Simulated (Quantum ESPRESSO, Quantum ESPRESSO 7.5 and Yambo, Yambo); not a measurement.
# Quasiparticle gap of CsI (Pm-3m) in Yambo

How does a plane-wave GW calculation on CsI (Pm-3m) run from the first input to the gap?

Calculated with Quantum ESPRESSO 7.5 and Yambo 5.3.0; PBE and many-body steps on it, plane waves.

**1. The structure**

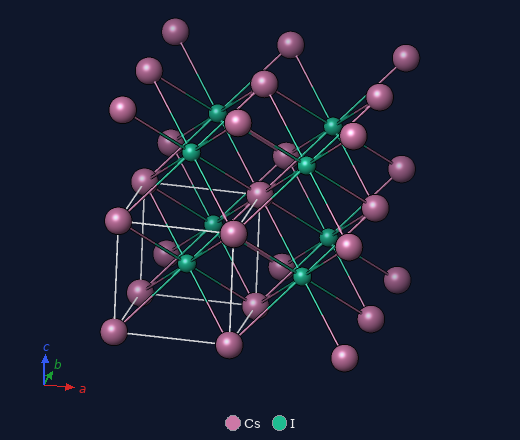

Start, viewed slightly off an axis; caesium pink, iodine teal. 2×2×2 cells are drawn. Some periodic images of atoms are drawn too.

The cell and positions come from the Crystallography Open Database and are kept as given unless a step says otherwise. Spin-orbit coupling is left out unless a step names it.

**2. Ground state**

This step: Quantum ESPRESSO 7.5; DFT, PBE, plane waves, norm-conserving pseudopotentials.

The ground-state density comes first.

The input, pw.in:

```
&control
  calculation = 'scf'
  prefix = 'x'
  outdir = 'o'
  pseudo_dir = 'pseudo'
/
&system
  ibrav = 0
  nat = 2
  ntyp = 2
  ecutwfc = 76.0
  nbnd = 22
  force_symmorphic = .true.
/
&electrons
  conv_thr = 1e-10
  electron_maxstep = 80
  mixing_beta = 0.5
/
ATOMIC_SPECIES
  Cs 132.91 Cs.upf
  I 126.9 I.upf
CELL_PARAMETERS angstrom
  4.5667000000 0.0000000000 0.0000000000
  0.0000000000 4.5667000000 0.0000000000
  0.0000000000 0.0000000000 4.5667000000
ATOMIC_POSITIONS crystal
  Cs 0.0000000000 0.0000000000 0.0000000000
  I 0.5000000000 0.5000000000 0.5000000000
K_POINTS automatic
  4 4 4 0 0 0
```

Run with:

```bash
> OMP_NUM_THREADS=1 mpirun -n 4 pw.x -nk 4 -in pw.in > pw.out
```

The log of the run:

```text
Program PWSCF v.7.5 starts

     This program is part of the open-source Quantum ESPRESSO suite
     for quantum simulation of materials; please cite
         "P. Giannozzi et al., J. Phys.:Condens. Matter 21 395502 (2009);
         "P. Giannozzi et al., J. Phys.:Condens. Matter 29 465901 (2017);
         "P. Giannozzi et al., J. Chem. Phys. 152 154105 (2020);
     in publications or presentations arising from this work. More details at
     Message from routine setup:
     using ibrav=0 with symmetry is DISCOURAGED, use correct ibrav instead

     G-vector sticks info

     bravais-lattice index     =            0
     lattice parameter (alat)  =       8.6298  a.u.
     unit-cell volume          =     642.6937 (a.u.)^3
     number of atoms/cell      =            2
     number of atomic types    =            2
     number of electrons       =        34.00
     number of Kohn-Sham states=           22
     kinetic-energy cutoff     =      76.0000  Ry
     charge density cutoff     =     304.0000  Ry
     scf convergence threshold =      1.0E-10
     mixing beta               =       0.5000
     number of iterations used =            8  plain     mixing
     Exchange-correlation= PBE
                           (   1   4   3   4   0   0   0)

     celldm(1)=   8.629812  celldm(2)=   0.000000  celldm(3)=   0.000000
     celldm(4)=   0.000000  celldm(5)=   0.000000  celldm(6)=   0.000000

     crystal axes: (cart. coord. in units of alat)
               a(1) = (   1.000000   0.000000   0.000000 )
               a(2) = (   0.000000   1.000000   0.000000 )
               a(3) = (   0.000000   0.000000   1.000000 )

     reciprocal axes: (cart. coord. in units 2 pi/alat)
               b(1) = (  1.000000  0.000000  0.000000 )
               b(2) = (  0.000000  1.000000  0.000000 )
               b(3) = (  0.000000  0.000000  1.000000 )
     Pseudo is Norm-conserving + core correction, Zval =  9.0
     Generated using ONCVPSP code by D. R. Hamann
     Using radial grid of 2414 points,  8 beta functions with:
     Pseudo is Norm-conserving + core correction, Zval = 25.0
     Generated using ONCVPSP code by D. R. Hamann
     Using radial grid of 1188 points,  8 beta functions with:
     Cs                9.00   132.91000     Cs( 1.00)
     I                25.00   126.90000     I ( 1.00)

     48 Sym. Ops., with inversion, found

   Cartesian axes

     site n.     atom                  positions (alat units)
         1        Cs     tau(   1) = (   0.0000000   0.0000000   0.0000000  )
         2        I      tau(   2) = (   0.5000000   0.5000000   0.5000000  )

     number of k points=    10
                       cart. coord. in units 2pi/alat
        k(    1) = (   0.0000000   0.0000000   0.0000000), wk =   0.0312500
        k(    2) = (   0.0000000   0.0000000   0.2500000), wk =   0.1875000
        k(    3) = (   0.0000000   0.0000000  -0.5000000), wk =   0.0937500
        k(    4) = (   0.0000000   0.2500000   0.2500000), wk =   0.3750000
        k(    5) = (   0.0000000   0.2500000  -0.5000000), wk =   0.3750000
        k(    6) = (   0.0000000  -0.5000000  -0.5000000), wk =   0.0937500
        k(    7) = (   0.2500000   0.2500000   0.2500000), wk =   0.2500000
        k(    8) = (   0.2500000   0.2500000  -0.5000000), wk =   0.3750000
        k(    9) = (   0.2500000  -0.5000000  -0.5000000), wk =   0.1875000
        k(   10) = (  -0.5000000  -0.5000000  -0.5000000), wk =   0.0312500

     Dense  grid:    57555 G-vectors     FFT dimensions: (  48,  48,  48)

     Initial potential from superposition of free atoms

     starting charge      33.9618, renormalised to      34.0000
     Starting wfcs are   18 randomized atomic wfcs +    4 random wfcs

     per-process dynamical memory:    42.0 Mb

     Self-consistent Calculation

     iteration #  1     ecut=    76.00 Ry     beta= 0.50

     Threshold (ethr) on eigenvalues was too large:
     Diagonalizing with lowered threshold

     total energy              =    -672.30520551 Ry
     estimated scf accuracy    <       0.02693173 Ry

     iteration #  2     ecut=    76.00 Ry     beta= 0.50

     total energy              =    -672.30858329 Ry
     estimated scf accuracy    <       0.00233740 Ry

     iteration #  3     ecut=    76.00 Ry     beta= 0.50

     total energy              =    -672.30906874 Ry
     estimated scf accuracy    <       0.00026370 Ry

     iteration #  4     ecut=    76.00 Ry     beta= 0.50

     total energy              =    -672.30913023 Ry
     estimated scf accuracy    <       0.00002995 Ry

     iteration #  5     ecut=    76.00 Ry     beta= 0.50

     total energy              =    -672.30913726 Ry
     estimated scf accuracy    <       0.00000044 Ry

     iteration #  6     ecut=    76.00 Ry     beta= 0.50

     total energy              =    -672.30913785 Ry
     estimated scf accuracy    <       0.00000007 Ry

     iteration #  7     ecut=    76.00 Ry     beta= 0.50

     total energy              =    -672.30913788 Ry
     estimated scf accuracy    <       0.00000003 Ry

     iteration #  8     ecut=    76.00 Ry     beta= 0.50

     End of self-consistent calculation

          k = 0.0000 0.0000 0.0000 (  7123 PWs)   bands (ev):

  -169.0729-115.9300-115.9300-115.9300 -38.3161 -38.3161 -38.3161 -38.3024
   -38.3024 -15.8789  -6.1663  -2.5761  -2.5761  -2.5761   4.4149   4.4149
     4.4149   8.3877   8.7083   8.7083  12.2976  12.2976

          k = 0.0000 0.0000 0.2500 (  7156 PWs)   bands (ev):

  -169.0729-115.9301-115.9300-115.9300 -38.3222 -38.3222 -38.3143 -38.3130
   -38.3060 -15.8666  -6.1714  -2.6524  -2.5446  -2.5446   3.5700   4.3416
     4.3416   9.0700   9.5056   9.9535  12.1772  12.1774

          k = 0.0000 0.0000-0.5000 (  7224 PWs)   bands (ev):

  -169.0730-115.9302-115.9302-115.9302 -38.3354 -38.3354 -38.3276 -38.3273
   -38.3177 -15.8543  -6.1799  -2.7128  -2.5125  -2.5125   2.9526   4.2650
     4.2650   9.7200  11.0037  11.2403  11.2602  12.4220

          k = 0.0000 0.2500 0.2500 (  7179 PWs)   bands (ev):

     [... further k-points ...]

     highest occupied, lowest unoccupied level (ev):     4.5004    8.3877

!    total energy              =    -672.30913788 Ry
     estimated scf accuracy    <          6.7E-11 Ry

     The total energy is the sum of the following terms:
     one-electron contribution =    -575.77653840 Ry
     hartree contribution      =     270.56019545 Ry
     xc contribution           =     -93.15830752 Ry
     ewald contribution        =    -273.93448741 Ry

     convergence has been achieved in   8 iterations

     XML data file, charge density, pseudopotentials, collected wavefunctions

=------------------------------------------------------------------------------=
   JOB DONE.
=------------------------------------------------------------------------------=
```

Run time: 7.7 s. Hardware: 4 MPI ranks of Arm Neoverse V1, shared host; peak memory 0.33 GiB; 30 s of CPU time.

Numbers from this step:

```
total energy               : -9147.2318 eV
gap                        : 3.887 eV
k of the valence top       : 0, -0.5, -0.5
k of the conduction bottom : 0, 0, 0
least direct gap           : 3.973 eV
```

The gap is indirect, with the least direct gap 0.09 eV higher.

**3. Bands along the symmetry lines**

Levels along a band path, at the cheap level, show where the edges lie and whether the meshes to come will hold them.

The input, pw.in:

```
&control
  calculation = 'bands'
  prefix = 'x'
  outdir = 'o'
  pseudo_dir = 'pseudo'
/
&system
  ibrav = 0
  nat = 2
  ntyp = 2
  ecutwfc = 76.0
  nbnd = 23
  force_symmorphic = .true.
/
&electrons
  conv_thr = 1e-9
  electron_maxstep = 80
  diago_full_acc = .true.
  diago_thr_init = 5e-6
/
ATOMIC_SPECIES
  Cs 132.91 Cs.upf
  I 126.9 I.upf
CELL_PARAMETERS angstrom
  4.5667000000 0.0000000000 0.0000000000
  0.0000000000 4.5667000000 0.0000000000
  0.0000000000 0.0000000000 4.5667000000
ATOMIC_POSITIONS crystal
  Cs 0.0000000000 0.0000000000 0.0000000000
  I 0.5000000000 0.5000000000 0.5000000000
K_POINTS crystal
  50
  0.00000000 0.00000000 0.00000000 1
  0.00000000 0.06250000 0.00000000 1
  0.00000000 0.12500000 0.00000000 1
  0.00000000 0.18750000 0.00000000 1
  0.00000000 0.25000000 0.00000000 1
  0.00000000 0.31250000 0.00000000 1
  0.00000000 0.37500000 0.00000000 1
  0.00000000 0.43750000 0.00000000 1
  0.00000000 0.50000000 0.00000000 1
  0.06250000 0.50000000 0.00000000 1
  0.12500000 0.50000000 0.00000000 1
  0.18750000 0.50000000 0.00000000 1
  0.25000000 0.50000000 0.00000000 1
  0.31250000 0.50000000 0.00000000 1
  0.37500000 0.50000000 0.00000000 1
  0.43750000 0.50000000 0.00000000 1
  0.50000000 0.50000000 0.00000000 1
  0.43750000 0.43750000 0.00000000 1
  0.37500000 0.37500000 0.00000000 1
  0.31250000 0.31250000 0.00000000 1
  0.25000000 0.25000000 0.00000000 1
  0.18750000 0.18750000 0.00000000 1
  0.12500000 0.12500000 0.00000000 1
  0.06250000 0.06250000 0.00000000 1
  0.00000000 0.00000000 0.00000000 1
  0.06250000 0.06250000 0.06250000 1
  0.12500000 0.12500000 0.12500000 1
  0.18750000 0.18750000 0.18750000 1
  0.25000000 0.25000000 0.25000000 1
  0.31250000 0.31250000 0.31250000 1
  0.37500000 0.37500000 0.37500000 1
  0.43750000 0.43750000 0.43750000 1
  0.50000000 0.50000000 0.50000000 1
  0.43750000 0.50000000 0.43750000 1
  0.37500000 0.50000000 0.37500000 1
  0.31250000 0.50000000 0.31250000 1
  0.25000000 0.50000000 0.25000000 1
  0.18750000 0.50000000 0.18750000 1
  0.12500000 0.50000000 0.12500000 1
  0.06250000 0.50000000 0.06250000 1
  0.00000000 0.50000000 0.00000000 1
  0.50000000 0.50000000 0.50000000 1
  0.50000000 0.50000000 0.43750000 1
  0.50000000 0.50000000 0.37500000 1
  0.50000000 0.50000000 0.31250000 1
  0.50000000 0.50000000 0.25000000 1
  0.50000000 0.50000000 0.18750000 1
  0.50000000 0.50000000 0.12500000 1
  0.50000000 0.50000000 0.06250000 1
  0.50000000 0.50000000 0.00000000 1
```

The log of the run:

```text
[banner, memory and clock lines left out]
Program PWSCF v.7.5 starts

     Atomic positions and unit cell read from directory:
     o/x.save/

     Message from routine setup:
     using ibrav=0 with symmetry is DISCOURAGED, use correct ibrav instead

     G-vector sticks info

     bravais-lattice index     =            0
     lattice parameter (alat)  =       8.6298  a.u.
     unit-cell volume          =     642.6937 (a.u.)^3
     number of atoms/cell      =            2
     number of atomic types    =            2
     number of electrons       =        34.00
     number of Kohn-Sham states=           23
     kinetic-energy cutoff     =      76.0000  Ry
     charge density cutoff     =     304.0000  Ry
     Exchange-correlation= PBE
                           (   1   4   3   4   0   0   0)

     celldm(1)=   8.629812  celldm(2)=   0.000000  celldm(3)=   0.000000
     celldm(4)=   0.000000  celldm(5)=   0.000000  celldm(6)=   0.000000

     crystal axes: (cart. coord. in units of alat)
               a(1) = (   1.000000   0.000000   0.000000 )
               a(2) = (   0.000000   1.000000   0.000000 )
               a(3) = (   0.000000   0.000000   1.000000 )

     reciprocal axes: (cart. coord. in units 2 pi/alat)
               b(1) = (  1.000000  0.000000  0.000000 )
               b(2) = (  0.000000  1.000000  0.000000 )
               b(3) = (  0.000000  0.000000  1.000000 )
     Pseudo is Norm-conserving + core correction, Zval =  9.0
     Generated using ONCVPSP code by D. R. Hamann
     Using radial grid of 2414 points,  8 beta functions with:
     Pseudo is Norm-conserving + core correction, Zval = 25.0
     Generated using ONCVPSP code by D. R. Hamann
     Using radial grid of 1188 points,  8 beta functions with:
     Cs                9.00   132.91000     Cs( 1.00)
     I                25.00   126.90000     I ( 1.00)

     48 Sym. Ops., with inversion, found

   Cartesian axes

     site n.     atom                  positions (alat units)
         1        Cs     tau(   1) = (   0.0000000   0.0000000   0.0000000  )
         2        I      tau(   2) = (   0.5000000   0.5000000   0.5000000  )

     number of k points=    50
                       cart. coord. in units 2pi/alat
        k(    1) = (   0.0000000   0.0000000   0.0000000), wk =   0.0400000
        k(    2) = (   0.0000000   0.0625000   0.0000000), wk =   0.0400000
        k(    3) = (   0.0000000   0.1250000   0.0000000), wk =   0.0400000
[...]
[... 38 further rows ...]
        k(   49) = (   0.5000000   0.5000000   0.0625000), wk =   0.0400000
        k(   50) = (   0.5000000   0.5000000   0.0000000), wk =   0.0400000

     Dense  grid:    57555 G-vectors     FFT dimensions: (  48,  48,  48)

     The potential is recalculated from file :
     o/x.save/charge-density

     Starting wfcs are   18 randomized atomic wfcs +    5 random wfcs

     Band Structure Calculation

     End of band structure calculation

          k = 0.0000 0.0000 0.0000 (  7123 PWs)   bands (ev):

  -169.0728-115.9300-115.9300-115.9300 -38.3161 -38.3161 -38.3161 -38.3024
   -38.3024 -15.8789  -6.1663  -2.5761  -2.5761  -2.5761   4.4149   4.4149
     4.4149   8.3877   8.7083   8.7084  12.2976  12.2976  12.2976

          k = 0.0000 0.0625 0.0000 (  7132 PWs)   bands (ev):

  -169.0728-115.9300-115.9300-115.9300 -38.3187 -38.3187 -38.3171 -38.3030
   -38.3029 -15.8780  -6.1666  -2.5825  -2.5737  -2.5737   4.3355   4.4094
     4.4094   8.4840   8.7317   8.7951  12.2786  12.2786  12.3152

          k = 0.0000 0.1250 0.0000 (  7140 PWs)   bands (ev):

  -169.0728-115.9300-115.9300-115.9300 -38.3175 -38.3175 -38.3158 -38.3107
   -38.3033 -15.8753  -6.1675  -2.6001  -2.5669  -2.5669   4.1274   4.3938
     4.3938   8.7352   8.8013   9.0558  12.2341  12.2341  12.3669

[...]
k = 0.5000 0.5000 0.0625 (  7204 PWs)   bands (ev):

  -169.0729-115.9301-115.9301-115.9301 -38.3345 -38.3286 -38.3286 -38.3177
   -38.3146 -15.8312  -5.9946  -2.9351  -2.9351  -2.4876   3.6306   3.6306
     4.4331   8.8443   9.5608  10.6506  10.6506  14.0833  14.0839

          k = 0.5000 0.5000 0.0000 (  7184 PWs)   bands (ev):

  -169.0729-115.9301-115.9301-115.9300 -38.3299 -38.3253 -38.3253 -38.3137
   -38.3085 -15.8320  -5.9983  -2.9392  -2.9392  -2.4732   3.6481   3.6481
     4.5003   8.7699   9.4446  10.6309  10.6309  14.0853  14.1163

     XML data file, pseudopotentials, collected wavefunctions
```

The job ended after 10 s (4 MPI ranks; peak memory 0.3 GiB; 41 s of CPU time).

Numbers from this step:

| Item | Value |
| --- | --- |
| gap | 3.887 eV |
| k of the valence top | 0.5, 0.5, 0 |
| k of the conduction bottom | 0, 0, 0 |
| least direct gap | 3.973 eV |

The gap is 3.887 eV, as in the run before at this level.

The electronic bands at the labelled points (eV, zero at the top of the highest filled band):

```tsv
point	band 14	band 15	band 16	band 17	band 18	band 19	band 20	band 21
Γ	-7.08	-0.09	-0.09	-0.09	3.89	4.21	4.21	7.80
X	-7.01	-1.55	-0.24	-0.24	5.22	6.50	6.74	6.76
M	-6.97	-0.85	-0.85	0.00	4.27	4.94	6.13	6.13
Γ	-7.08	-0.09	-0.09	-0.09	3.89	4.21	4.21	7.80
R	-7.33	-1.29	-1.29	-1.29	7.20	7.20	7.20	7.87
X	-7.01	-1.55	-0.24	-0.24	5.22	6.50	6.74	6.76
jump to R	-7.33	-1.29	-1.29	-1.29	7.20	7.20	7.20	7.87
M	-6.97	-0.85	-0.85	0.00	4.27	4.94	6.13	6.13
```

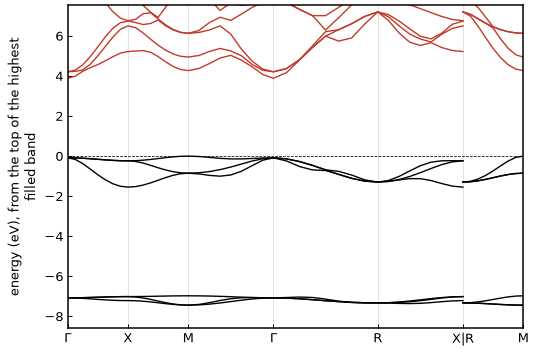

Electronic bands along the path; lines of filled and empty bands in two colours.

[end of part 1 of 3]

[Paths, hosts, dates, memory and timing lines, banners, echoed tables and standing remarks are left out of the program output.]

[Logs are printed without paths, hosts, clocks, repeated set-up lines and the standing remarks that a program may print on its own settings, such as how far it seeks lower states.]

[Runs of the session that timed out or met a known fault of the program may be left out.]

[Hosts, paths, dates, database ids (printed as entryN), source tags and the programs' standing remarks are cut or masked in the printed files.]
